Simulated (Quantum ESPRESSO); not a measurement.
# Band extrema and thermoelectric coefficients of Ca2Pb, part 6 of 7

Aim: where do the bands of Ca2Pb have their extrema, how heavy are electrons and holes, and what Seebeck coefficient follows?

Quantum ESPRESSO 7.5; DFT PBEsol, scalar-relativistic, plane waves, PseudoDojo stringent norm-conserving pseudopotentials.

So far. Step 4 (Ground state): At this level the gap is 0.62 eV on the k-mesh of the self-consistent run, which can miss the band edges. Step 6 (Bands along a path): The path shows an indirect gap of 0.62 eV (valence top at L, conduction bottom at X). The least direct gap is 0.68 eV. The relaxed cell has a = 7.528 Å (conventional setting).

## 9. Curvature at the band edges

The curvature is taken from levels at small steps around each extremum, in 13 directions and at two step lengths.

Contents of bands.in:

```
&CONTROL
  verbosity = 'high'
  calculation = 'bands'
  prefix      = 'x'
  outdir      = './tmp'
  pseudo_dir  = './pseudo'
/
&SYSTEM
  nbnd = 30
  ibrav       = 0
  nat         = 3
  ntyp        = 2
  ecutwfc     = 88.0
  occupations = 'fixed'
/
&ELECTRONS
  diago_full_acc = .true.
  diago_thr_init = 1.0d-9
  conv_thr         = 1.0d-12
  mixing_beta      = 0.7
  electron_maxstep = 100
/
ATOMIC_SPECIES
 Ca     40.0780  Ca.upf
 Pb    207.2000  Pb.upf
CELL_PARAMETERS angstrom
     0.000000000    3.764193452    3.764193452
     3.764193452    0.000000000    3.764193452
     3.764193452    3.764193452    0.000000000
ATOMIC_POSITIONS crystal
 Ca     0.750000000   0.750000000   0.750000000
 Ca     0.250000000   0.250000000   0.250000000
 Pb     0.000000000   0.000000000   0.000000000
K_POINTS crystal
 212
   0.000000000 -0.500000000 -0.500000000 1
   0.000000000 -0.476036400 -0.476036400 1
   0.023963600 -0.500000000 -0.476036400 1
   0.023963600 -0.476036400 -0.500000000 1
   0.016944824 -0.483055176 -0.466110352 1
  -0.016944824 -0.483055176 -0.500000000 1
   0.016944824 -0.466110352 -0.483055176 1
  -0.016944824 -0.500000000 -0.483055176 1
      [... 204 more points cut here ...]
```

Command:

```
$ OMP_NUM_THREADS=1 mpirun -n 4 pw.x -nk 4 -in bands.in > bands.out
```

The program printed:

```text
[banner, memory and clock lines left out]
Program PWSCF v.7.5

     Atomic positions and unit cell read from directory:
     ./tmp/x.save/

     Message from routine setup:
     using ibrav=0 with symmetry is DISCOURAGED, use correct ibrav instead

     G-vector sticks info

     bravais-lattice index     =            0
     lattice parameter (alat)  =      10.0597  a.u.
     unit-cell volume          =     719.8507 (a.u.)^3
     number of atoms/cell      =            3
     number of atomic types    =            2
     number of electrons       =        42.00
     number of Kohn-Sham states=           30
     kinetic-energy cutoff     =      88.0000  Ry
     charge density cutoff     =     352.0000  Ry
     Exchange-correlation= PBESOL
                           (   1   4  10   8   0   0   0)

     celldm(1)=  10.059718  celldm(2)=   0.000000  celldm(3)=   0.000000
     celldm(4)=   0.000000  celldm(5)=   0.000000  celldm(6)=   0.000000

     crystal axes: (cart. coord. in units of alat)
               a(1) = (   0.000000   0.707107   0.707107 )
               a(2) = (   0.707107   0.000000   0.707107 )
               a(3) = (   0.707107   0.707107   0.000000 )

     reciprocal axes: (cart. coord. in units 2 pi/alat)
               b(1) = ( -0.707107  0.707107  0.707107 )
               b(2) = (  0.707107 -0.707107  0.707107 )
               b(3) = (  0.707107  0.707107 -0.707107 )

     PseudoPot. # 1 for Ca read from file:
     ./pseudo/Ca.upf
     Pseudo is Norm-conserving + core correction, Zval = 10.0
     Using radial grid of 1746 points,  6 beta functions with:
                l(1) =   0
                l(2) =   0
                l(3) =   1
                l(4) =   1
                l(5) =   2
                l(6) =   2

     PseudoPot. # 2 for Pb read from file:
     ./pseudo/Pb.upf
     Pseudo is Norm-conserving + core correction, Zval = 22.0
     Using radial grid of 1678 points,  6 beta functions with:
                l(1) =   0
                l(2) =   0
                l(3) =   1
                l(4) =   1
                l(5) =   2
                l(6) =   2

     atomic species   valence    mass     pseudopotential
     Ca               10.00    40.07800     Ca( 1.00)
     Pb               22.00   207.20000     Pb( 1.00)

     48 Sym. Ops., with inversion, found

   Cartesian axes

     site n.     atom                  positions (alat units)
         1        Ca     tau(   1) = (   1.0606602   1.0606602   1.0606602  )
         2        Ca     tau(   2) = (   0.3535534   0.3535534   0.3535534  )
         3        Pb     tau(   3) = (   0.0000000   0.0000000   0.0000000  )

   Crystallographic axes

     site n.     atom                  positions (cryst. coord.)
         1        Ca     tau(   1) = (  0.7500000  0.7500000  0.7500000  )
         2        Ca     tau(   2) = (  0.2500000  0.2500000  0.2500000  )
         3        Pb     tau(   3) = (  0.0000000  0.0000000  0.0000000  )

     number of k points=   212
                       cart. coord. in units 2pi/alat
        k(    1) = (  -0.7071068   0.0000000   0.0000000), wk =   0.0094340
        k(    2) = (  -0.6732171  -0.0000000   0.0000000), wk =   0.0094340
        k(    3) = (  -0.7071068   0.0338896   0.0000000), wk =   0.0094340
        k(    4) = (  -0.7071068   0.0000000   0.0338896), wk =   0.0094340
        k(    5) = (  -0.6831432   0.0239636   0.0000000), wk =   0.0094340
        k(    6) = (  -0.6831432  -0.0239636   0.0000000), wk =   0.0094340
        [...]

                       cryst. coord.
        k(    1) = (   0.0000000  -0.5000000  -0.5000000), wk =   0.0094340
        k(    2) = (   0.0000000  -0.4760364  -0.4760364), wk =   0.0094340
        k(    3) = (   0.0239636  -0.5000000  -0.4760364), wk =   0.0094340
        k(    4) = (   0.0239636  -0.4760364  -0.5000000), wk =   0.0094340
        k(    5) = (   0.0169448  -0.4830552  -0.4661104), wk =   0.0094340
        k(    6) = (  -0.0169448  -0.4830552  -0.5000000), wk =   0.0094340
        [...]

     Dense  grid:    80251 G-vectors     FFT dimensions: (  64,  64,  64)

     Dynamical RAM for                 wfc:       4.59 MB

     Dynamical RAM for     wfc (w. buffer):       4.59 MB

     Dynamical RAM for           str. fact:       2.45 MB

     Dynamical RAM for           local pot:       0.00 MB

     Dynamical RAM for          nlocal pot:       8.27 MB

     Dynamical RAM for                qrad:       3.01 MB

     Dynamical RAM for          rho,v,vnew:       9.67 MB

     Dynamical RAM for           G-vectors:       5.20 MB

     Dynamical RAM for          h,s,v(r/c):       0.16 MB

     Dynamical RAM for          <psi|beta>:       0.02 MB

     Dynamical RAM for                 psi:       9.19 MB

     Dynamical RAM for                hpsi:       9.19 MB

     Dynamical RAM for      wfcinit/wfcrot:       9.21 MB

     The potential is recalculated from file :
     ./tmp/x.save/charge-density

     Starting wfcs are   23 randomized atomic wfcs +    7 random wfcs

     Band Structure Calculation
     Davidson diagonalization with overlap

     Computing kpt #:     1  of    53 on this pool

     Computing kpt #:     2  of    53 on this pool

     Computing kpt #:     3  of    53 on this pool

     Computing kpt #:     4  of    53 on this pool

     Computing kpt #:     5  of    53 on this pool

     Computing kpt #:     6  of    53 on this pool

     Computing kpt #:     7  of    53 on this pool

     Computing kpt #:     8  of    53 on this pool

     Computing kpt #:     9  of    53 on this pool

     Computing kpt #:    10  of    53 on this pool

     Computing kpt #:    11  of    53 on this pool

     Computing kpt #:    12  of    53 on this pool

     Computing kpt #:    13  of    53 on this pool

     Computing kpt #:    14  of    53 on this pool

     Computing kpt #:    15  of    53 on this pool

     Computing kpt #:    16  of    53 on this pool

[...]
Computing kpt #:    46  of    53 on this pool

     Computing kpt #:    47  of    53 on this pool

     Computing kpt #:    48  of    53 on this pool

     Computing kpt #:    49  of    53 on this pool

     Computing kpt #:    50  of    53 on this pool

     Computing kpt #:    51  of    53 on this pool

     Computing kpt #:    52  of    53 on this pool

     Computing kpt #:    53  of    53 on this pool

     ethr =  1.00E-09,  avg # of iterations = 42.4

     End of band structure calculation

          k =-0.7071 0.0000 0.0000 ( 10086 PWs)   bands (ev):

  -131.4237 -73.0388 -73.0388 -73.0388 -33.9881 -33.9803 -15.1485 -15.1284
   -15.1284 -15.0176 -15.0176 -15.0050  -8.4689  -8.4561  -8.4561  -8.4189
    -8.4151  -0.4145   4.7787   6.7517   6.7517   7.4303   8.3974   9.1165
    10.3190  10.3190  10.7210  10.7210  11.6054  12.1768

          k =-0.6732-0.0000 0.0000 ( 10066 PWs)   bands (ev):

  -131.4237 -73.0388 -73.0388 -73.0388 -33.9882 -33.9803 -15.1479 -15.1283
   -15.1283 -15.0177 -15.0177 -15.0056  -8.4688  -8.4561  -8.4561  -8.4189
    -8.4152  -0.4183   4.7829   6.7509   6.7509   7.4419   8.4073   9.1139
    10.3207  10.3207  10.7264  10.7264  11.6052  12.1453

          k =-0.7071 0.0339 0.0000 ( 10074 PWs)   bands (ev):

  -131.4237 -73.0388 -73.0388 -73.0388 -33.9881 -33.9804 -15.1484 -15.1285
   -15.1278 -15.0183 -15.0176 -15.0051  -8.4688  -8.4562  -8.4561  -8.4189
    -8.4152  -0.4145   4.7858   6.7271   6.7385   7.4492   8.4198   9.1197
    10.3118  10.3185  10.7151  10.7250  11.5990  12.1780

          k =-0.7071 0.0000 0.0339 ( 10074 PWs)   bands (ev):

  -131.4237 -73.0388 -73.0388 -73.0388 -33.9881 -33.9804 -15.1484 -15.1285
   -15.1278 -15.0183 -15.0176 -15.0051  -8.4688  -8.4562  -8.4561  -8.4189
    -8.4152  -0.4145   4.7858   6.7271   6.7385   7.4492   8.4198   9.1197
    10.3118  10.3185  10.7151  10.7250  11.5990  12.1780

     [... levels at further points cut ...]
          k =-0.1031-0.4364 0.3581 ( 10043 PWs)   bands (ev):

  -131.4237 -73.0388 -73.0388 -73.0388 -33.9863 -33.9822 -15.1281 -15.1008
   -15.0782 -15.0693 -15.0483 -15.0204  -8.4635  -8.4587  -8.4552  -8.4177
    -8.4170  -0.5149   5.0989   6.0124   6.7873   8.4099   9.2449   9.6280
     9.6836  10.1156  10.4651  10.7204  10.9551  11.6086

     XML data file, pseudopotentials, collected wavefunctions
```

It took 2.6 min on 4 MPI ranks of Arm Neoverse V2, shared host; peak memory 0.1 GiB.

Numbers from this step:

* gap: 0.6215 eV
* least direct gap at the extrema: 0.6786 eV

Principal masses from central differences at 0.008 and 0.03 1/Å; none where several bands meet, where no mass tensor could be fitted or where the gap at the point is too small for a parabola; 0.04 and 0.08 1/Å away from Γ, extrapolated to zero step, since the plane-wave count jumps with k; further search points (duplicates, points on the flank of a listed extremum, points without a mass tensor) are left out. Band extrema:

```
      band  point  k1    k2    k3  valleys in the zone  degeneracy  E - E_VBM (eV)  direct gap there (eV)  m1 (m_e)  m2 (m_e)  m3 (m_e)  DOS mass of one valley (m_e)  conductivity mass (m_e)  non-parabolicity (1/eV)
conduction      X   0  -0.5  -0.5                    3           1          0.6215                 0.6786     0.317     0.317     0.524                         0.375                    0.365                        -
conduction      Γ   0     0     0                    1           1            1.01                  1.238     0.124     0.124     0.124                         0.124                    0.124                        -
   valence      L   0     0  -0.5                    4           2               0                  2.239         -         -         -                             -                        -                        -
```

Cartesian directions of the cell. Directional masses, by row:

```
      band  point  branch from the edge  offset from the edge (eV)  m along 100 (m_e)  m along 010 (m_e)  m along 001 (m_e)  m along 110 (m_e)  m along 101 (m_e)  m along 011 (m_e)  m along 111 (m_e)
conduction      X                     1                          0              0.527              0.315              0.315              0.394              0.394              0.319              0.366
conduction      Γ                     1                          0              0.124              0.124              0.124              0.124              0.124              0.124              0.124
   valence      L                     1                          0               30.4               30.4               30.4               3.77               33.9               33.9               9.35
   valence      L                     2                          0              0.343              0.343              0.343              0.676              0.243              0.243              0.274
```

The band alignment (eV, zero at the valence-band maximum):

```
                 energy (eV)
   conduction X         0.62
   conduction Γ         1.01
      valence L         0.00
      valence L         0.00
valence general         0.00
```

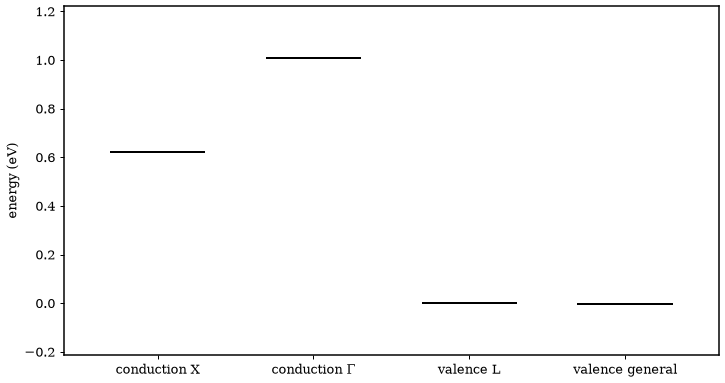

Band alignment.

The refined gap is 0.622 eV, within a few meV of the value on the ground-state mesh. Spin–orbit coupling is left out, and with these heavy atoms it can move the edges and change the masses.

(Part 6 of 7 ends here.)

[Launcher and loader lines and one remark on files are left out of these logs.]

[Logs are printed without paths, hosts, clocks, repeated set-up lines and the standing remarks that a program may print on its own settings, such as how far it seeks lower states.]

[Hosts, paths, dates, database ids (printed as entryN), source tags and the programs' standing remarks are cut or masked in the printed files.]
